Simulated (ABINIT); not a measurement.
**Dielectric calculation of CsPbCl$_{3}$ (part 1 of 3)**

CsPbCl$_{3}$ (5 atoms in the cell), computed with Kohn-Sham DFT of a periodic cell, PBE, unnamed-code PAW PBE default generated set, frozen core, no spin polarisation (ABINIT 10.8.3).

The structure derives from an entry of the Crystallography Open Database.

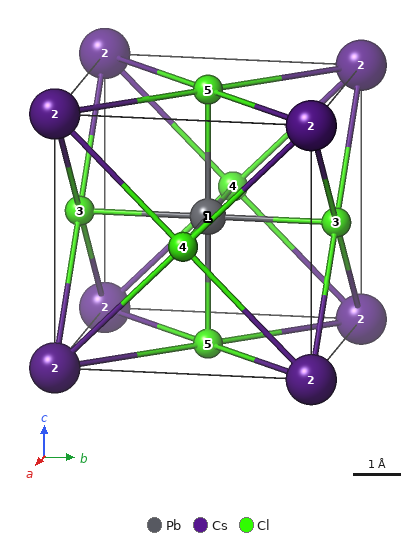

**Figure 1.** The structure as given in the input (ball-and-stick view of the cell of the calculation, seen slightly off an axis; atoms are numbered from 1 in the order of the input). An atom can appear more than once, as a periodic image.

Input:
```
ndtset 3

pp_dirpath "./"
pseudos "Pb.GGA_PBE-dft.xml, Cs.GGA_PBE-dft.xml, Cl.GGA_PBE-dft.xml"

acell 10.5919149285 10.5919149285 10.5919149285
rprim
     1.0000000000     0.0000000000     0.0000000000
     0.0000000000     1.0000000000     0.0000000000
     0.0000000000     0.0000000000     1.0000000000
ntypat 3
znucl 82 55 17
natom 5
typat 1 2 3 3 3
xred
            1/2            1/2            1/2
            0.0            0.0            0.0
            1/2            0.0            1/2
            0.0            1/2            1/2
            1/2            1/2            0.0

ecut 12.0
pawecutdg 24.0
pawxcdev 0

ngkpt 4 4 4
nshiftk 1
shiftk 0.5 0.5 0.5

ixc 11

nband 22
occopt 1

nstep 80
diemac 6.0

prteig 0
prtebands 0
prtwf 0
prtden 0
prtpot 0

kptopt1 1
tolvrs1 1.0e-11
prtwf1 1
tolwfr1 1.0e-15

iscf2 -3
rfelfd2 2
rfdir2 1 1 1
getwfk2 1
kptopt2 2
nqpt2 1
qpt2 0.0 0.0 0.0
tolwfr2 1.0e-18
prtwf2 1

rfelfd3 3
rfdir3 1 1 1
getwfk3 1
getddk3 2
kptopt3 2
nqpt3 1
qpt3 0.0 0.0 0.0
tolvrs3 1.0e-8
```

File mrgddb.in:
```
merged_DDB
CsPbCl3
2
runo_DS1_DDB
runo_DS3_DDB
```

File anaddb.abi:
```
ddb_filepath "merged_DDB"
output_file "anaddb.abo"
outdata_prefix "ana"
asr 2
chneut 1
dipdip 1
dieflag 2
enunit 0
```

Machine: 4 threads of Arm Neoverse V2, 24 GiB of memory available, shared host.

Launched with:
```bash
mpirun --bind-to none -np 4 abinit run.abi > log 2>&1
mrgddb < mrgddb.in > mrgddb.log 2>&1
anaddb anaddb.abi > anaddb.log 2>&1
```

Output:
```
.Version 10.8.3 of ABINIT
 DATASET    1 : space group Pm -3 m (#221); Bravais cP (primitive cubic)
================================================================================
 Values of the parameters that define the memory need for DATASET  1.
     intxc =       0    ionmov =       0      iscf =      17    lmnmax =      33
     lnmax =       9     mgfft =      36  mpssoang =       4    mqgrid =    3001
     natom =       5  nloc_mem =       2    nspden =       1   nspinor =       1
    nsppol =       1      nsym =      48    n1xccc =       1    ntypat =       3
    occopt =       1   xclevel =       2
       mpw =        2370          nfft =       46656          nkpt =           4
Pmy_natom=         2
 PAW method is used; the additional fine FFT grid is defined by:
   mgfftf=        48    nfftf =    110592
================================================================================
================================================================================

 DATASET    2 : space group Pm -3 m (#221); Bravais cP (primitive cubic)
================================================================================
 Values of the parameters that define the memory need for DATASET  2 (RF).
     intxc =       0      iscf =      -3    lmnmax =      33     lnmax =       9
     mgfft =      36  mpssoang =       4    mqgrid =    3001     natom =       5
  nloc_mem =       2    nspden =       1   nspinor =       1    nsppol =       1
      nsym =      48    n1xccc =       1    ntypat =       3    occopt =       1
   xclevel =       2
      nfft =       46656          nkpt =          32
Pmy_natom=         2
================================================================================
================================================================================

 DATASET    3 : space group Pm -3 m (#221); Bravais cP (primitive cubic)
================================================================================
 Values of the parameters that define the memory need for DATASET  3 (RF).
     intxc =       0      iscf =       7    lmnmax =      33     lnmax =       9
     mgfft =      36  mpssoang =       4    mqgrid =    3001     natom =       5
  nloc_mem =       2    nspden =       1   nspinor =       1    nsppol =       1
      nsym =      48    n1xccc =       1    ntypat =       3    occopt =       1
   xclevel =       2
      nfft =       46656          nkpt =          32
Pmy_natom=         2
================================================================================
================================================================================

--------------------------------------------------------------------------------
------------- Echo of variables that govern the present computation ------------
--------------------------------------------------------------------------------
 -outvars: echo values of preprocessed input variables --------
            acell      1.0591914928E+01  1.0591914928E+01  1.0591914928E+01 Bohr
              amu      2.07200000E+02  1.32905430E+02  3.54527000E+01
           diemac      6.00000000E+00
             ecut      1.20000000E+01 Hartree
           getddk1          0
           getddk2          0
           getddk3          2
           getwfk1          0
           getwfk2          1
           getwfk3          1
             iscf1         17
             iscf2         -3
             iscf3          7
              ixc          11
           jdtset        1    2    3
           kptopt1          1
           kptopt2          2
           kptopt3          2
         kptrlatt        4    0    0      0    4    0      0    0    4
          kptrlen      4.23676597E+01
            natom           5
            nband1         22
            nband2         22
            nband3         22
           ndtset           3
            ngfft          36      36      36
          ngfftdg          48      48      48
             nkpt1          4
             nkpt2         32
             nkpt3         32
             nqpt1          0
             nqpt2          1
             nqpt3          1
            nstep          80
             nsym          48
           ntypat           3
        optdriver1          0
        optdriver2          1
        optdriver3          1
        pawecutdg      2.40000000E+01 Hartree
         pawxcdev           0
           prtden           0
        prtebands           0
           prteig           0
            prtwf1          1
            prtwf2          1
            prtwf3          0
           rfelfd1          0
           rfelfd2          2
           rfelfd3          3
           shiftk      5.00000000E-01  5.00000000E-01  5.00000000E-01
          spgroup         221
           tolvrs1     1.00000000E-11
           tolvrs2     0.00000000E+00
           tolvrs3     1.00000000E-08
           tolwfr1     1.00000000E-15
           tolwfr2     1.00000000E-18
           tolwfr3     0.00000000E+00
            typat      1  2  3  3  3
           useylm           1
           xangst      2.8024999981E+00  2.8024999981E+00  2.8024999981E+00
                       0.0000000000E+00  0.0000000000E+00  0.0000000000E+00
                       2.8024999981E+00  0.0000000000E+00  2.8024999981E+00
                       0.0000000000E+00  2.8024999981E+00  2.8024999981E+00
                       2.8024999981E+00  2.8024999981E+00  0.0000000000E+00
            xcart      5.2959574643E+00  5.2959574643E+00  5.2959574643E+00
                       0.0000000000E+00  0.0000000000E+00  0.0000000000E+00
                       5.2959574643E+00  0.0000000000E+00  5.2959574643E+00
                       0.0000000000E+00  5.2959574643E+00  5.2959574643E+00
                       5.2959574643E+00  5.2959574643E+00  0.0000000000E+00
             xred      5.0000000000E-01  5.0000000000E-01  5.0000000000E-01
                       0.0000000000E+00  0.0000000000E+00  0.0000000000E+00
                       5.0000000000E-01  0.0000000000E+00  5.0000000000E-01
                       0.0000000000E+00  5.0000000000E-01  5.0000000000E-01
                       5.0000000000E-01  5.0000000000E-01  0.0000000000E+00
            znucl       82.00000   55.00000   17.00000

================================================================================

 chkinp: Checking input parameters for consistency, jdtset=   1.

 chkinp: Checking input parameters for consistency, jdtset=   2.

 chkinp: Checking input parameters for consistency, jdtset=   3.

================================================================================
== DATASET  1 ==================================================================

--- !DatasetInfo
iteration_state: {dtset: 1, }
dimensions: {natom: 5, nkpt: 4, mband: 22, nsppol: 1, nspinor: 1, nspden: 1, mpw: 2370, }
cutoff_energies: {ecut:  12.0, pawecutdg:  24.0, }
electrons: {nelect:   4.40000000E+01, charge:   0.00000000E+00, occopt:   1.00000000E+00, tsmear:   1.00000000E-02, }
meta: {optdriver: 0, ionmov: 0, optcell: 0, iscf: 17, paral_kgb: 0, }
...

 Exchange-correlation functional for the present dataset will be:
  GGA: Perdew-Burke-Ernzerhof functional - ixc=11
  J.P.Perdew, K.Burke, M.Ernzerhof, PRL 77, 3865 (1996)

 Real(R)+Recip(G) space primitive vectors, cartesian coordinates (Bohr,Bohr^-1):
 R(1)= 10.5919149  0.0000000  0.0000000  G(1)=  0.0944116  0.0000000  0.0000000
 R(2)=  0.0000000 10.5919149  0.0000000  G(2)=  0.0000000  0.0944116  0.0000000
 R(3)=  0.0000000  0.0000000 10.5919149  G(3)=  0.0000000  0.0000000  0.0944116
 Unit cell volume ucvol=  1.1882928E+03 bohr^3
 Angles (23,13,12)=  9.00000000E+01  9.00000000E+01  9.00000000E+01 degrees

 Coarse grid specifications (used for wave-functions):

 getcut: wavevector=  0.0000  0.0000  0.0000  ngfft=  36  36  36
         ecut(hartree)=     12.000   => boxcut(ratio)=   2.17958

 Fine grid specifications (used for densities):

 getcut: wavevector=  0.0000  0.0000  0.0000  ngfft=  48  48  48
         ecut(hartree)=     24.000   => boxcut(ratio)=   2.05493

--- Pseudopotential description ------------------------------------------------
- pspini: atom type   1  psp file is ./Pb.GGA_PBE-dft.xml
 Pseudopotential format is: paw10
 basis_size (lnmax)=  8 (lmn_size= 32), orbitals=   0   0   1   1   2   2   3   3
 Spheres core radius: rc_sph= 2.63805767
 Shapefunction is NUMERIC type: directly read from atomic data file
 Radius for shape functions =  2.63805767
 Compensation charge density is not taken into account in XC energy/potential

- pspini: atom type   2  psp file is ./Cs.GGA_PBE-dft.xml
 Pseudopotential format is: paw10
 basis_size (lnmax)=  9 (lmn_size= 33), orbitals=   0   0   0   1   1   2   2   3   3
 Spheres core radius: rc_sph= 2.63805767
 Shapefunction is NUMERIC type: directly read from atomic data file
 Radius for shape functions =  2.63805767
 Compensation charge density is not taken into account in XC energy/potential

- pspini: atom type   3  psp file is ./Cl.GGA_PBE-dft.xml
 Pseudopotential format is: paw10
 basis_size (lnmax)=  6 (lmn_size= 18), orbitals=   0   0   1   1   2   2
 Spheres core radius: rc_sph= 2.42073917
 Shapefunction is NUMERIC type: directly read from atomic data file
 Radius for shape functions =  2.42073917
 Compensation charge density is not taken into account in XC energy/potential

   5.97463365E+03                                ecore*ucvol(ha*bohr**3)
--------------------------------------------------------------------------------

================================================================================

--- !BeginCycle
iteration_state: {dtset: 1, }
solver: {iscf: 17, nstep: 80, nline: 4, wfoptalg: 10, }
tolerances: {tolwfr: 1.00E-15, tolvrs: 1.00E-11, }
...

     iter   Etot(hartree)      deltaE(h)  residm     nres2
 ETOT  1  -126.16999900422    -1.262E+02 1.854E-01 1.069E+00
 ETOT  2  -127.34583045425    -1.176E+00 1.270E-02 3.800E+00
 ETOT  3  -127.31264374646     3.319E-02 1.055E-03 1.677E+00
 ETOT  4  -127.29238025447     2.026E-02 5.721E-04 4.897E-01
 ETOT  5  -127.28494129205     7.439E-03 2.268E-04 3.386E-02
 ETOT  6  -127.28471756712     2.237E-04 7.544E-05 4.793E-03
 ETOT  7  -127.28468849160     2.908E-05 5.857E-06 1.349E-03
 ETOT  8  -127.28466841379     2.008E-05 6.026E-06 1.261E-04
 ETOT  9  -127.28466640866     2.005E-06 4.705E-07 8.466E-06
 ETOT 10  -127.28466648409    -7.542E-08 1.770E-07 4.672E-07
 ETOT 11  -127.28466650437    -2.028E-08 2.612E-08 3.680E-08
 ETOT 12  -127.28466650852    -4.156E-09 9.484E-09 4.706E-09
 ETOT 13  -127.28466650954    -1.019E-09 1.493E-09 1.076E-09
 ETOT 14  -127.28466650976    -2.180E-10 5.064E-10 1.205E-10
 ETOT 15  -127.28466650981    -4.910E-11 8.636E-11 7.114E-11
 ETOT 16  -127.28466650982    -1.097E-11 2.878E-11 1.587E-11
 ETOT 17  -127.28466650982    -7.248E-13 4.571E-12 7.039E-12
 ETOT 18  -127.28466650982    -2.274E-12 1.495E-12 2.485E-12
 ETOT 19  -127.28466650982    -1.563E-13 2.859E-13 9.082E-13
 ETOT 20  -127.28466650983    -1.165E-12 9.372E-14 2.793E-13
 ETOT 21  -127.28466650983     7.816E-13 1.472E-14 1.634E-13
 ETOT 22  -127.28466650982     3.183E-12 4.240E-15 9.565E-14
 ETOT 23  -127.28466650983    -5.429E-12 1.011E-15 3.446E-14
 ETOT 24  -127.28466650982     3.823E-12 9.274E-16 1.267E-14

 At SCF step   24  max residual=  9.27E-16 < tolwfr=  1.00E-15 AND nres2   =  1.27E-14 < tolvrs=  1.00E-11 =>converged.

 Cartesian components of stress tensor (hartree/bohr^3)
  sigma(1 1)= -5.03597613E-05  sigma(3 2)=  0.00000000E+00
  sigma(2 2)= -5.03597613E-05  sigma(3 1)=  0.00000000E+00
  sigma(3 3)= -5.03597613E-05  sigma(2 1)=  0.00000000E+00
```
